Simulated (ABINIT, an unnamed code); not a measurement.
# Converging GW for CdTe (F-43m) in ABINIT

What does each rung of G0W0 on CdTe (F-43m) cost, and what does it buy?

Method: PBE and many-body steps on it, plane waves, in ABINIT 10.8.3.

### 1. The starting structure

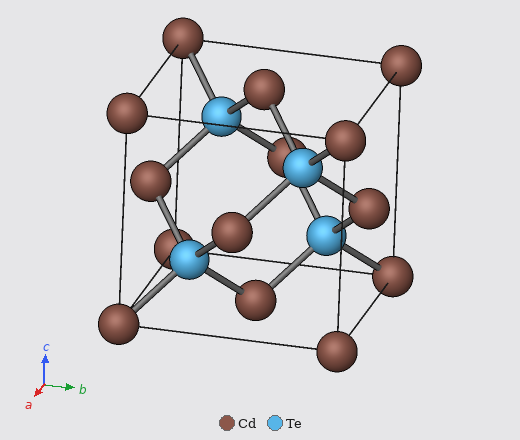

Start, viewed slightly off an axis; cadmium brown, tellurium blue. This picture shows the conventional cell, with its axes. Bonds to atoms that aren't drawn are left out. Some periodic images of atoms are drawn too.

The cell and positions come from the Crystallography Open Database and are kept as given unless a step says otherwise. Spin-orbit coupling is left out unless a step names it.

### 2. Empty states on the mesh, 4×4×4 mesh, 636 bands

This step: ABINIT 10.8.3; DFT, PBE, plane waves, norm-conserving pseudopotentials.

The sums over transitions need many empty states on a uniform mesh; this step solves for them.

File run.abi:

```
acell 3*1.0 Angstrom
rprim 
  0.000000000000 3.240000000000 3.240000000000
  3.240000000000 0.000000000000 3.240000000000
  3.240000000000 3.240000000000 0.000000000000
ntypat 2
znucl 48 52
natom 2
typat 1 2
xred 
  0.000000000000 0.000000000000 0.000000000000
  0.250000000000 0.250000000000 0.250000000000
pp_dirpath "pseudos"
pseudos "Cd.upf, Te.upf"
ecut 47
ngkpt 4 4 4
nshiftk 1
shiftk 0 0 0
kptopt 1
chksymbreak 0
irdden 1
istwfk *1
nband 636
prtvol 0
optdriver 6
gwr_task "HDIAGO"
paral_kgb 0
occopt 1
indata_prefix "in"
outdata_prefix "out"
tmpdata_prefix "tmp"
```

Command:

```bash
$ OMP_NUM_THREADS=1 mpirun -n 8 abinit run.abi > log
```

What it wrote:

```text
.Version 10.8.3 of ABINIT. v10.8.2 released Aug 2026.

 Symmetries : space group F-4 3 m (#216); Bravais cF (face-center cubic)
[... echo of the input left out ...]
== DATASET  1 ==================================================================
-   mpi_nproc: 8, omp_nthreads: 1 (-1 if OMP is not activated)

--- !DatasetInfo
iteration_state: {dtset: 1, }
dimensions: {natom: 2, nkpt: 8, mband: 636, nsppol: 1, nspinor: 1, nspden: 1, mpw: 7120, }
cutoff_energies: {ecut:  47.0, pawecutdg:  -1.0, }
[...]
Direct band gap semiconductor
 Fundamental gap:     0.771 (eV)
   VBM:     4.101 (eV) at k: [ 0.0000E+00,  0.0000E+00,  0.0000E+00]
   CBM:     4.872 (eV) at k: [ 0.0000E+00,  0.0000E+00,  0.0000E+00]
 Direct gap:         0.771 (eV) at k: [ 0.0000E+00,  0.0000E+00,  0.0000E+00]

== END DATASET(S) ==============================================================
================================================================================

 -outvars: echo values of variables after computation  --------
           etotal      0.0000000000E+00
            nband         636
             nkpt           8
          spgroup         216
 [... the other variables as echoed above ...]

 Calculation completed.
```

It took 7.1 min on 8 MPI ranks of Intel Xeon Platinum 8375C at 2.90GHz (Ice Lake), shared host; peak memory 22 GiB.

This step gave:

```yaml
gap: 0.7713 eV
k_of_the_valence_top: 0, 0, 0
k_of_the_conduction_bottom: 0, 0, 0
least_direct_gap: 0.7713 eV
k_points_computed: 8
lowest_point_of_the_top_converged_band_above_the_valence_top: 237.8588 eV
```

On this mesh the gap is 0.771 eV.

The density comes from a self-consistent run that is not shown.

### 3. Screening, 4×4×4 mesh, 94 bands, screening to 114.3 eV

The RPA dielectric matrix is built and inverted for each q.

This step: RPA screening on PBE, plane waves, norm-conserving pseudopotentials.

run.abi: that of step 2 with these lines changed.

```diff
@@ -20,10 +20,11 @@
 chksymbreak 0
-irdden 1
 istwfk *1
-nband 636
-prtvol 0
-optdriver 6
-gwr_task "HDIAGO"
-paral_kgb 0
 occopt 1
+irdwfk 1
+optdriver 3
+nband 94
+ecuteps 4.2
+inclvkb 2
+awtr 1
+symchi 1
 indata_prefix "in"
```

What it wrote:

```text
.Version 10.8.3 of ABINIT. v10.8.2 released Aug 2026.

 Symmetries : space group F-4 3 m (#216); Bravais cF (face-center cubic)
[... echo of the input left out ...]
== DATASET  1 ==================================================================
-   mpi_nproc: 8, omp_nthreads: 1 (-1 if OMP is not activated)

--- !DatasetInfo
iteration_state: {dtset: 1, }
dimensions: {natom: 2, nkpt: 8, mband: 94, nsppol: 1, nspinor: 1, nspden: 1, mpw: 7120, }
cutoff_energies: {ecut:  47.0, pawecutdg:  -1.0, }
electrons: {nelect:   3.60000000E+01, charge:   0.00000000E+00, occopt:   1.00000000E+00, tsmear:   1.00000000E-02, }

 SCREENING: Calculation of the susceptibility and dielectric matrices

 Based on a program developped by R.W. Godby, V. Olevano, G. Onida, and L. Reining.
 Incorporated in ABINIT by V. Olevano, G.-M. Rignanese, and M. Torrent.
.Using double precision arithmetic ; gwpc =  8

[... cell and pseudopotentials left out ...]
--------------------------------------------------------------------------------

 ==== K-mesh for the wavefunctions ====
 Number of points in the irreducible wedge :     8
[... list of points left out ...]
 Together with 24 symmetry operations and time-reversal symmetry
 yields    64 points in the full Brillouin Zone.

 ==== Q-mesh for the screening function ====
 Number of points in the irreducible wedge :     8
[... list of points left out ...]
 Together with 24 symmetry operations and time-reversal symmetry
 yields    64 points in the full Brillouin Zone.

 setmesh: FFT mesh size selected  =    36x   36x   36
          total number of points  =        46656

 vcoul_init : cutoff-mode = AUXILIARY_FUNCTION
 q-points for optical limit:   1
     1)      0.000010    0.000020    0.000030

- screening: taking advantage of time-reversal symmetry
- Maximum band index for partially occupied states nbvw = 18
- Remaining bands to be divided among processors   nbcw = 76
- Number of bands treated by each node ~9

 Number of electrons calculated from density =   36.0000; Expected =   36.0000
 average of density, n =  0.078423
 r_s =    1.4493
 omega_plasma =   27.0132 [eV]

 calculating chi0 at frequencies [eV] :
  1    0.000000E+00    0.000000E+00
  2    0.000000E+00    2.701320E+01

--------------------------------------------------------------------------------
  q-point number  1        q = ( 0.000000, 0.000000, 0.000000) [r.l.u.]
--------------------------------------------------------------------------------
[... chi0 elements left out ...]
 For q-point:  0.000010 0.000020 0.000030
  dielectric constant =  28.4127
  dielectric constant without local fields =  29.8087

  Average fulfillment of the sum rule on Im[epsilon] for q-point    1 :     54.27  [%]
[... wings left out ...]
  q-point number  2        q = ( 0.250000, 0.000000, 0.000000) [r.l.u.]
--------------------------------------------------------------------------------
[... chi0 elements left out ...]
  Average fulfillment of the sum rule on Im[epsilon] for q-point    2 :     69.99  [%]

 [... 6 further q-points ...]
```

Run time: 86 s. Hardware: 8 MPI ranks; peak memory 2.3 GiB; 11 min of CPU time.

Numbers from this step:

* ε∞ with local fields, on this mesh, along the program's q direction: 28.41
* the same without local fields: 29.81
* plasma frequency: 27.01 eV
* plane waves in the screening matrix: 169

Local fields lower ε∞ by 5 %.

### 4. 94 bands, 114.3 eV

The self-energy is evaluated for the states that the input lists, and the levels follow from it, in one-shot runs by the linearised quasiparticle equation.

This step: G0W0 on PBE, plane waves, norm-conserving pseudopotentials.

run.abi: that of step 3 with these lines changed.

```diff
@@ -23,8 +23,15 @@
 irdwfk 1
-optdriver 3
+optdriver 4
 nband 94
+gwcalctyp 0
+ecutsigx 47
+symsigma 1
+nkptgw 1
+kptgw 
+  0.0000000000 0.0000000000 0.0000000000
+bdgw 
+  16 22
 ecuteps 4.2
-inclvkb 2
-awtr 1
-symchi 1
+irdscr 1
+ppmodel 1
 indata_prefix "in"
```

What it wrote:

```text
.Version 10.8.3 of ABINIT. v10.8.2 released Aug 2026.

 Symmetries : space group F-4 3 m (#216); Bravais cF (face-center cubic)
[... echo of the input left out ...]
== DATASET  1 ==================================================================
-   mpi_nproc: 8, omp_nthreads: 1 (-1 if OMP is not activated)

--- !DatasetInfo
iteration_state: {dtset: 1, }
dimensions: {natom: 2, nkpt: 8, mband: 94, nsppol: 1, nspinor: 1, nspden: 1, mpw: 7120, }
cutoff_energies: {ecut:  47.0, pawecutdg:  -1.0, }
electrons: {nelect:   3.60000000E+01, charge:   0.00000000E+00, occopt:   1.00000000E+00, tsmear:   1.00000000E-02, }

 SIGMA: Calculation of the GW corrections

 Based on a program developped by R.W. Godby, V. Olevano, G. Onida, and L. Reining.
 Incorporated in ABINIT by V. Olevano, G.-M. Rignanese, and M. Torrent.
.Using double precision arithmetic ; gwpc =  8

[... cell and pseudopotentials left out ...]
--------------------------------------------------------------------------------

 ==== K-mesh for the wavefunctions ====
 Number of points in the irreducible wedge :     8
[... list of points left out ...]
 Together with 24 symmetry operations and time-reversal symmetry
 yields    64 points in the full Brillouin Zone.

 ==== Q-mesh for screening function ====
 Number of points in the irreducible wedge :     8
[... list of points left out ...]
 Together with 24 symmetry operations and time-reversal symmetry
 yields    64 points in the full Brillouin Zone.

 vcoul_init : cutoff-mode = AUXILIARY_FUNCTION
 q-points for optical limit:   1
     1)      0.000010    0.000020    0.000030
 setmesh: FFT mesh size selected  =    54x   54x   54
          total number of points  =       157464

 Number of electrons calculated from density =   36.0000; Expected =   36.0000
 average of density, n =  0.078423
 r_s =    1.4493
 omega_plasma =   27.0132 [eV]

 === KS Band Gaps ===
  >>>> For spin  1
   Minimum direct gap =   0.7713 [eV], located at k-point      :   0.0000  0.0000  0.0000
   Fundamental gap    =   0.7713 [eV], Top of valence bands at :   0.0000  0.0000  0.0000
                                       Bottom of conduction at :   0.0000  0.0000  0.0000
 SIGMA fundamental parameters:
 PLASMON POLE MODEL  1
 number of plane-waves for SigmaX                 7119
 number of plane-waves for SigmaC and W            169
 number of plane-waves for wavefunctions          7119
 number of bands                                    94
 number of independent spin polarizations            1
 number of spinorial components                      1
 number of k-points in IBZ                           8
 number of q-points in IBZ                           8
 number of symmetry operations                      24
 number of k-points in BZ                           64
 number of q-points in BZ                           64
 number of frequencies for dSigma/dE                 9
 frequency step for dSigma/dE [eV]                0.25
 number of omega for Sigma on real axis              0
 max omega for Sigma on real axis  [eV]           0.00
 zcut for avoiding poles [eV]                     0.10

 EPSILON^-1 parameters (SCR file):
 dimension of the eps^-1 matrix on file            169
 dimension of the eps^-1 matrix used               169
 number of plane-waves for wavefunctions          7119
 number of bands                                    94
 number of q-points in IBZ                           8
 number of frequencies                               2
 number of real frequencies                          1
 number of imag frequencies                          1

 matrix elements of self-energy operator (all in [eV])

 Perturbative Calculation

--- !SelfEnergy_ee
iteration_state: {dtset: 1, }
kpoint     : [   0.000,    0.000,    0.000, ]
spin       : 1
KS_gap     :    0.771
QP_gap     :    1.870
Delta_QP_KS:    1.099
data: !SigmaeeData |
     Band     E0 <VxcDFT>   SigX SigC(E0)      Z dSigC/dE  Sig(E)    E-E0       E
       16   4.101 -13.619 -16.526   1.821   0.796  -0.257 -14.484  -0.864   3.237
       17   4.101 -13.619 -16.526   1.821   0.796  -0.257 -14.484  -0.864   3.237
       18   4.101 -13.619 -16.526   1.821   0.796  -0.257 -14.484  -0.864   3.237
       19   4.872 -11.612  -7.991  -3.331   0.808  -0.237 -11.378   0.234   5.107
       20   8.727  -9.965  -5.612  -3.911   0.806  -0.241  -9.609   0.357   9.084
       21   8.727  -9.965  -5.612  -3.911   0.806  -0.241  -9.609   0.357   9.084
       22   8.727  -9.965  -5.612  -3.911   0.806  -0.241  -9.609   0.357   9.084

== END DATASET(S) ==============================================================
================================================================================

 -outvars: echo values of variables after computation  --------
           etotal      0.0000000000E+00
            nband          94
             nkpt           8
          spgroup         216
 [... the other variables as echoed above ...]

 Calculation completed.
```

It took 11 s on 8 MPI ranks; peak memory 2 GiB.

Numbers from this step:

```yaml
g0w0_gap_on_the_points_computed: 1.87 eV
starting_gap_on_the_mesh: 0.7713 eV
k_of_the_valence_top: 0, 0, 0
k_of_the_conduction_bottom: 0, 0, 0
z_at_the_valence_top: 0.796
z_at_the_conduction_bottom: 0.808
least_direct_g0w0_gap_on_the_computed_points: 1.87 eV
```

The gap on the mesh goes from 0.77 eV to 1.87 eV, a correction of +1.10 eV.

### 5. Screening, 4×4×4 mesh, 267 bands, screening to 212.2 eV

This step: RPA screening on PBE, plane waves, norm-conserving pseudopotentials.

run.abi: that of step 4 with these lines changed.

```diff
@@ -23,15 +23,8 @@
 irdwfk 1
-optdriver 4
-nband 94
-gwcalctyp 0
-ecutsigx 47
-symsigma 1
-nkptgw 1
-kptgw 
-  0.0000000000 0.0000000000 0.0000000000
-bdgw 
-  16 22
-ecuteps 4.2
-irdscr 1
-ppmodel 1
+optdriver 3
+nband 267
+ecuteps 7.8
+inclvkb 2
+awtr 1
+symchi 1
 indata_prefix "in"
```

What it wrote:

```text
.Version 10.8.3 of ABINIT. v10.8.2 released Aug 2026.

 Symmetries : space group F-4 3 m (#216); Bravais cF (face-center cubic)
[... echo of the input left out ...]
== DATASET  1 ==================================================================
-   mpi_nproc: 8, omp_nthreads: 1 (-1 if OMP is not activated)

--- !DatasetInfo
iteration_state: {dtset: 1, }
dimensions: {natom: 2, nkpt: 8, mband: 267, nsppol: 1, nspinor: 1, nspden: 1, mpw: 7120, }
cutoff_energies: {ecut:  47.0, pawecutdg:  -1.0, }
electrons: {nelect:   3.60000000E+01, charge:   0.00000000E+00, occopt:   1.00000000E+00, tsmear:   1.00000000E-02, }

 SCREENING: Calculation of the susceptibility and dielectric matrices

 Based on a program developped by R.W. Godby, V. Olevano, G. Onida, and L. Reining.
 Incorporated in ABINIT by V. Olevano, G.-M. Rignanese, and M. Torrent.
.Using double precision arithmetic ; gwpc =  8

[... cell and pseudopotentials left out ...]
--------------------------------------------------------------------------------

 ==== K-mesh for the wavefunctions ====
 Number of points in the irreducible wedge :     8
[... list of points left out ...]
 Together with 24 symmetry operations and time-reversal symmetry
 yields    64 points in the full Brillouin Zone.

 ==== Q-mesh for the screening function ====
 Number of points in the irreducible wedge :     8
[... list of points left out ...]
 Together with 24 symmetry operations and time-reversal symmetry
 yields    64 points in the full Brillouin Zone.

 setmesh: FFT mesh size selected  =    40x   40x   40
          total number of points  =        64000

 vcoul_init : cutoff-mode = AUXILIARY_FUNCTION
 q-points for optical limit:   1
     1)      0.000010    0.000020    0.000030

- screening: taking advantage of time-reversal symmetry
- Maximum band index for partially occupied states nbvw = 18
- Remaining bands to be divided among processors   nbcw = 249
- Number of bands treated by each node ~31

 Number of electrons calculated from density =   36.0000; Expected =   36.0000
 average of density, n =  0.078423
 r_s =    1.4493
 omega_plasma =   27.0132 [eV]

 calculating chi0 at frequencies [eV] :
  1    0.000000E+00    0.000000E+00
  2    0.000000E+00    2.701320E+01

--------------------------------------------------------------------------------
  q-point number  1        q = ( 0.000000, 0.000000, 0.000000) [r.l.u.]
--------------------------------------------------------------------------------
[... chi0 elements left out ...]
 For q-point:  0.000010 0.000020 0.000030
  dielectric constant =  28.4928
  dielectric constant without local fields =  29.8356

  Average fulfillment of the sum rule on Im[epsilon] for q-point    1 :     95.43  [%]
[... wings left out ...]
  q-point number  2        q = ( 0.250000, 0.000000, 0.000000) [r.l.u.]
--------------------------------------------------------------------------------
[... chi0 elements left out ...]
  Average fulfillment of the sum rule on Im[epsilon] for q-point    2 :    110.49  [%]

 [... 6 further q-points ...]
```

The job ended after 8.9 min (8 MPI ranks; peak memory 4.5 GiB; 71 min of CPU time).

Numbers from this step:

| Item | Value |
| --- | --- |
| ε∞ with local fields, on this mesh, along the program's q direction | 28.49 |
| the same without local fields | 29.84 |
| plasma frequency | 27.01 eV |
| plane waves in the screening matrix | 531 |

(Part 1 of 2 ends here.)

[Paths, hosts, dates, memory and timing lines, banners, echoed tables and standing remarks are left out of the program output.]

[Logs are printed without paths, hosts, clocks, repeated set-up lines and the standing remarks that a program may print on its own settings, such as how far it seeks lower states.]

[Runs of the session that timed out or met a known fault of the program may be left out.]

[Hosts, paths, dates, database ids (printed as entryN), source tags and the programs' standing remarks are cut or masked in the printed files.]

[G0W0 gaps are taken among the corrected bands and points alone; a level outside them can change the order at an edge.]

[Where the unnamed code stands beside ABINIT at settings called matched, ABINIT's density can come from a denser mesh and the files from another edition; pairs whose starting gaps differed by over 0.03 eV were left out, so agreement reads better than it is.]
